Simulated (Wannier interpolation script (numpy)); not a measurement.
# How Rh turns charge current into spin current

Rh, hexagonal, space group P6₃/mmc (No. 194), with a = 2.731 Å and c = 4.428 Å. Bands with spin–orbit coupling from PBE in the unnamed code were turned into Wannier functions on 6 × 6 × 3 k-points and interpolated to 78 × 78 × 39 for the sum, with Fermi occupations at 100 K. The component σ^z_xy gives the flow along x of spin along z when the field points along y; the unit is (ħ/e) S/cm, and numbers given in ħ/2e are twice as large. Here x lies along a and z along c.

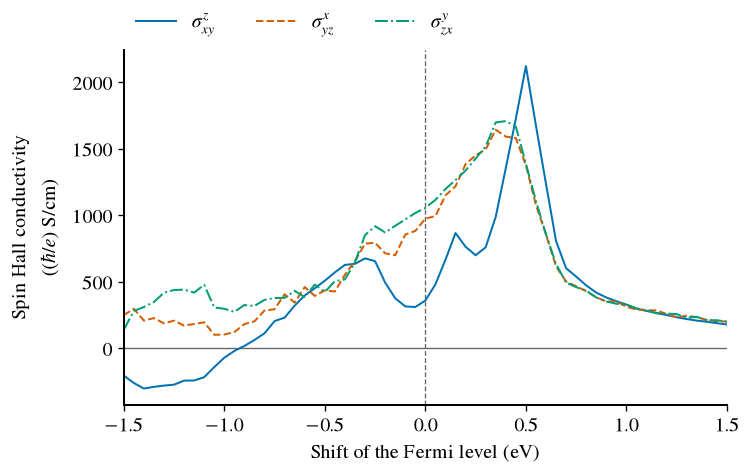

At the Fermi level the component σ^z_xy is 360 (ħ/e) S/cm. It is sensitive to the filling: within 0.1 eV to either side it ranges from 311 to 667 (ħ/e) S/cm. σ^z_xy changes sign at about −0.90 eV. σ^z_xy lies farthest from zero at +0.50 eV, with 2120 (ħ/e) S/cm. Quantum ESPRESSO, with its own potentials, gives 404 (ħ/e) S/cm for the same cell (σ^z_xy), so the digits say more than the method can. Small kinks in the curve can come from the finite mesh. The other components shown are σ^x_yz = 976 and σ^y_zx = 1060 (ħ/e) S/cm at the Fermi level, so the response depends on how spin and current lie to the crystal axes. Across the transition series the intrinsic value tends to be negative up to about half filling of the d shell and positive beyond. Rh, with 9 valence electrons, follows that rule. Shifting the Fermi level leaves the bands as they are, which real doping does only roughly. The sum holds the intrinsic contribution only, without scattering. Rh normally takes another structure (Fm3̄m).

The underlying crystal structure is not the ambient form of Rh, or its cell was measured under non-ambient conditions.

Unless a measurement is named, the values are calculated.

Measured cost: 69 s on 2 threads of Arm Neoverse V2, shared host (Wannier interpolation script, sums over meshes up to 78×78×39, PBE, spin-orbit, Rh, 2 atoms, k-mesh 6×6×3, cutoff 960 eV). The earlier runs whose files it reads are not counted.
